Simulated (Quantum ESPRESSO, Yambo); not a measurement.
In doubt: a PseudoDojo file used here is known to give poor structures and forces, which bears on pressures, cells, forces and phonons.

Related calculations, starting from Cu2O (Cuprite).

The database entry behind the starting cell differs from later determinations by our own check (0.1 to 0.3 % short, probably kX units), so it need not match the best structure at ambient conditions.

```xyz
6
Lattice="4.2600 0.0000 0.0000 0.0000 4.2600 0.0000 0.0000 0.0000 4.2600" Properties=species:S:1:pos:R:3 pbc="T T T"
Cu    1.0650    1.0650    1.0650
Cu    1.0650    3.1950    3.1950
Cu    3.1950    3.1950    1.0650
Cu    3.1950    1.0650    3.1950
O     0.0000    0.0000    0.0000
O     2.1300    2.1300    2.1300
```

The cell and positions come from the Crystallography Open Database and are kept as given unless a step says otherwise.

G0W0 on LDA (4×4×4 mesh, Godby-Needs plasmon pole) with the bands raised and the other setting held. Program: Yambo 5.3.0.

| run | 1000 / bands | G0W0 gap (eV) |
| --- | --- | --- |
| 366 bands, screening to 122.5 eV | 2.732 | 1.360 |
| 274 bands, screening to 122.5 eV | 3.65 | 1.361 |
| 125 bands, screening to 122.5 eV | 8 | 1.349 |
| 84 bands, screening to 122.5 eV | 11.9 | 1.364 |
| 62 bands, screening to 122.5 eV | 16.13 | 1.340 |

Fit the values against 1000 / bands by a straight line and predict the withheld run, 193 bands, screening to 122.5 eV (1000 / bands = 5.181). How good is the prediction?

Least squares: the means are x = 8.483 and y = 1.355 eV; Σ(x − x̄)(y − ȳ) = -0.1429 and Σ(x − x̄)² = 126.8, so the slope is -0.001126.

G0W0: 1.364 −0.00113 x eV, with an r.m.s. residual of 0.007 eV. It predicts 1.359 eV; the run gave 1.359 eV, a miss of +0.000 eV, 0 % of the range of the series. The prediction is good.

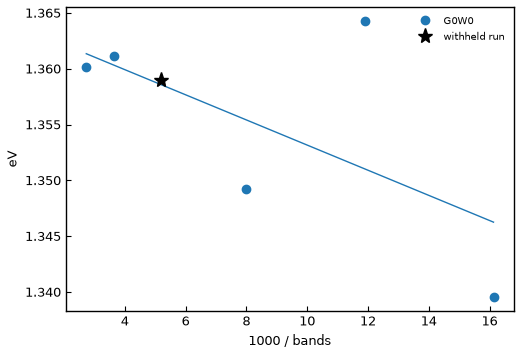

The fit and the withheld run.

An intercept here is a limit in this one setting alone. Bands and cutoff are coupled, so one setting never gives the basis limit.

Limits: not at the basis limit; d shell near the gap, gap tends to lie low; coarse k mesh.

Measured cost of this study's runs, whether or not they are used above (LDA, Cu2O, 6 atoms, cutoff 76 Ry), on shared hosts:

| program | run | k-mesh | bands | hardware | wall time |
| --- | --- | --- | --- | --- | --- |
| Quantum ESPRESSO's pw.x | SCF | 6×6×6 | – | 8 MPI ranks of Arm Neoverse V2 | 16 s |
| Quantum ESPRESSO's pw.x | states at fixed density | 4×4×4 | 366 | 8 MPI ranks of Arm Neoverse V2 | 47 s |

Each time is that of one step. Some steps read the files of earlier runs, which need not all be listed here.

[Paths, hosts, dates, memory and timing lines, banners, echoed tables and standing remarks are left out of the program output.]

[Logs are printed without paths, hosts, clocks, repeated set-up lines and the standing remarks that a program may print on its own settings, such as how far it seeks lower states.]

[Runs of the session that timed out or met a known fault of the program may be left out.]

[Hosts, paths, dates, database ids (printed as entryN), source tags and the programs' standing remarks are cut or masked in the printed files.]

[This study's Quantum ESPRESSO runs used version 7.5.]
